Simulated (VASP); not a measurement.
# Bands of SnSe along high-symmetry lines, by element

SnSe, cubic, space group Fm3̄m (No. 225), a = 6.020 Å. Computed with TB-mBJ in VASP (a plane-wave cutoff of 350 eV and 6 × 6 × 6 k-points). The size of the dots shows how much of each state lies on each element, as shares of the weight projected on atoms.

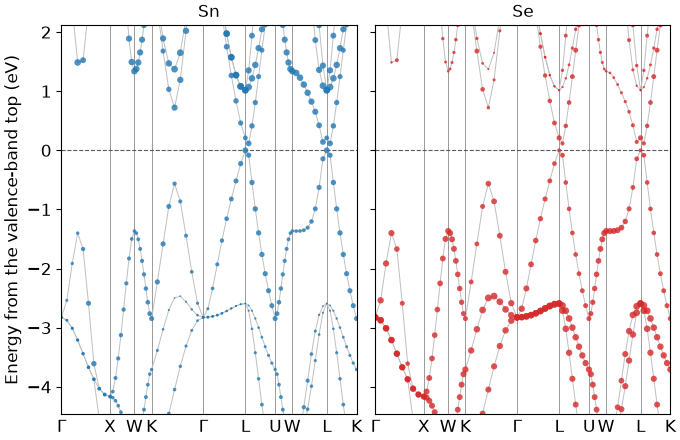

At the valence-band top, at L, 70 % of the weight lies on Sn and 30 % on Se. At the conduction-band bottom, between L and U (about 11 % of the way from L), 66 % of the weight lies on Sn and 34 % on Se. Along this path the valence-band top lies at L and the conduction-band bottom between L and U (about 11 % of the way from L). The gap between them is 0.12 eV and indirect; the smallest vertical gap is 0.20 eV, between L and U (about 11 % of the way from L). Spin–orbit coupling is left out; with Sn in the crystal it would split and shift some of these bands, gaps included.

Run time: 19 s on 4 MPI ranks of Intel Xeon 6975P-C (Granite Rapids), shared host (VASP, SCF and bands, TB-mBJ, SnSe, 2 atoms, k-mesh 6×6×6, cutoff 350 eV).
